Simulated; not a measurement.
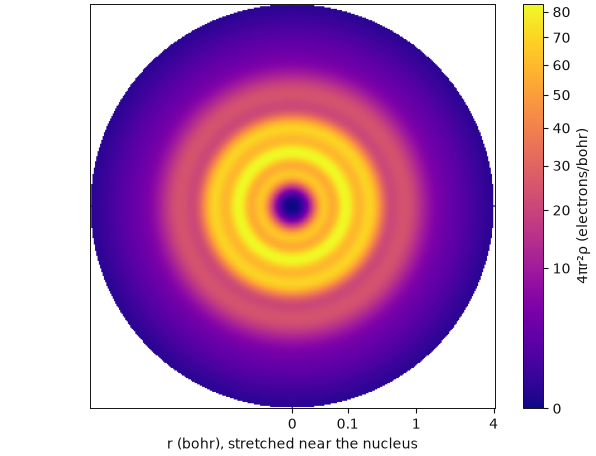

Figure 1. The radial density 4πr²ρ as a disc about the nucleus, with the radius drawn as r to the power 0.35. There are 4 maxima, at r = 0.0217, 0.0923, 0.259 and 0.757 bohr, parted by minima at 0.0411, 0.174 and 0.558 bohr, inside which lie 2.0, 11.3 and 29.0 electrons. The configuration has 5 principal shells, so not every shell has a maximum of its own.

**Run report: Sb²⁺, atomic calculation**

System: the Sb²⁺ ion in the configuration [Ar] 3d10 4s2 4p5 4d10 5s2 5p2 (high spin).
Method: non-relativistic Kohn-Sham, PBE, spin-polarised, spherical densities, point nucleus (the in-house radial solver).

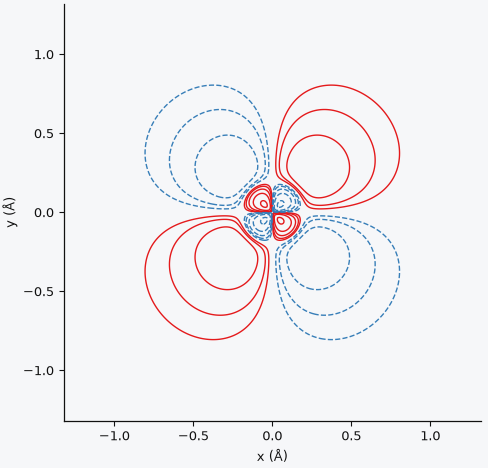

Figure 2. The 4d(xy) orbital of down spin. The radial function comes from the spherical calculation and is multiplied by a real spherical harmonic; the overall sign is chosen so that the largest lobe of P(r) is positive. In the xy plane through the nucleus, contours of ψ are drawn, solid for positive and dashed for negative values, each about twice the one before. (1 bohr = 0.529 Å.) It has the nodal planes xz and yz and 1 radial node, at r = 0.375 bohr. The outermost maximum of P² lies at 0.833 bohr, ⟨r⟩ = 0.988 bohr, 90 % of the charge lies within 1.51 bohr, and the eigenvalue is −60.3 eV, with 5 electrons in the shell for this spin.

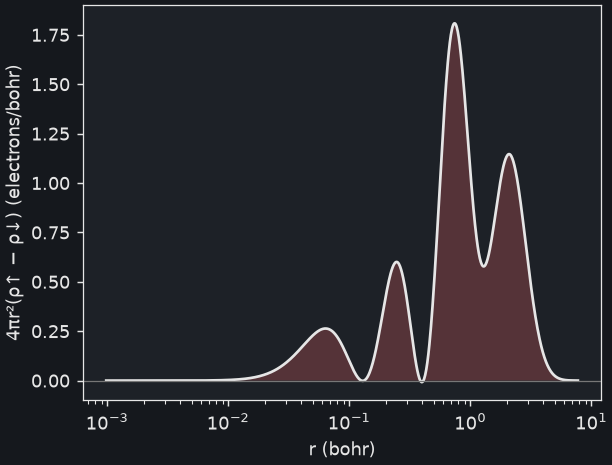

Figure 3. The radial spin density. The curve integrates to 3 unpaired electrons, held by 4p (+1) and 5p (+2). Its largest value, 1.81 electrons/bohr, lies near r = 0.74 bohr. Regions of the opposite sign are negligible. At the nucleus the spin density is −0.497 bohr⁻³.

These pictures come from the run below.

**Input file**
```
Z 51
configuration [Ar] 3d10 4s2 4p5 4d10 5s2 5p2
relativity non-relativistic
functional pbe,pbe
spin polarised
nucleus point
```

Energies in input and log are in hartree, lengths in bohr.

**Log**
```
1s      1   1.0000       -1073.15904745
2s      1   1.0000        -160.41251292
2p      1   3.0000        -150.37469197
3s      1   1.0000         -32.22594388
3p      1   3.0000         -28.05811235
3d      1   5.0000         -20.32047679
4s      1   1.0000          -6.08348708
4p      1   3.0000          -4.66049821
4d      1   5.0000          -2.26324287
5s      1   1.0000          -1.15831729
5p      1   2.0000          -0.83583865
1s      2   1.0000       -1073.14579682
2s      2   1.0000        -160.40496374
2p      2   3.0000        -150.36220656
3s      2   1.0000         -32.21371166
3p      2   3.0000         -28.04386770
3d      2   5.0000         -20.30626115
4s      2   1.0000          -6.03259594
4p      2   2.0000          -4.61112177
4d      2   5.0000          -2.21688865
5s      2   1.0000          -1.09108438
5p      2   0.0000          -0.76804783
Etot -6310.834770069335
Ekin 6308.47749456551
Encl -14949.042227546102
Eh 2494.3368973657184
Exc -164.60693445446043
err 1.0648280929588835e-09
it 14
```

**Orbitals**

| orbital | occupation | energy (eV) | ⟨r⟩ (bohr) | outer maximum (bohr) |
| --- | --- | --- | --- | --- |
| 1s up | 1 | −29202.1 | 0.02982 | 0.0197 |
| 1s down | 1 | −29201.8 | 0.02982 | 0.0197 |
| 2s up | 1 | −4365.0 | 0.1287 | 0.109 |
| 2s down | 1 | −4364.8 | 0.1287 | 0.109 |
| 2p up | 3 | −4091.9 | 0.1097 | 0.0855 |
| 2p down | 3 | −4091.6 | 0.1097 | 0.0855 |
| 3s up | 1 | −876.913 | 0.3439 | 0.313 |
| 3s down | 1 | −876.580 | 0.3439 | 0.313 |
| 3p up | 3 | −763.500 | 0.3346 | 0.299 |
| 3p down | 3 | −763.113 | 0.3346 | 0.299 |
| 3d up | 5 | −552.948 | 0.3055 | 0.245 |
| 3d down | 5 | −552.562 | 0.3054 | 0.245 |
| 4s up | 1 | −165.540 | 0.8146 | 0.747 |
| 4s down | 1 | −164.155 | 0.8153 | 0.747 |
| 4p up | 3 | −126.819 | 0.8554 | 0.770 |
| 4p down | 2 | −125.475 | 0.8563 | 0.771 |
| 4d up | 5 | −61.586 | 0.9885 | 0.832 |
| 4d down | 5 | −60.325 | 0.9882 | 0.833 |
| 5s up | 1 | −31.519 | 2.081 | 1.86 |
| 5s down | 1 | −29.690 | 2.080 | 1.85 |
| 5p up | 2 | −22.744 | 2.384 | 2.11 |
| 5p down | 0 | −20.900 | 2.408 | 2.10 |

**Key numbers**

| quantity | value |
| --- | --- |
| outcome | converged |
| total energy | −6310.8348 hartree |
| kinetic energy | 6308.4775 hartree |
| electron–nucleus energy | −14949.0422 hartree |
| Hartree energy | 2494.3369 hartree |
| exchange–correlation energy | −164.606934 hartree |
| radius at density 0.001 e/bohr³ | 3.99 bohr |
| SCF iterations | 14 |
| hardware | 1 CPU thread, shared host |

**Remarks**

Relativity is left out, which matters for an atom this heavy.

Timing: the run behind this needed 0.19 s on one thread (processor not recorded).
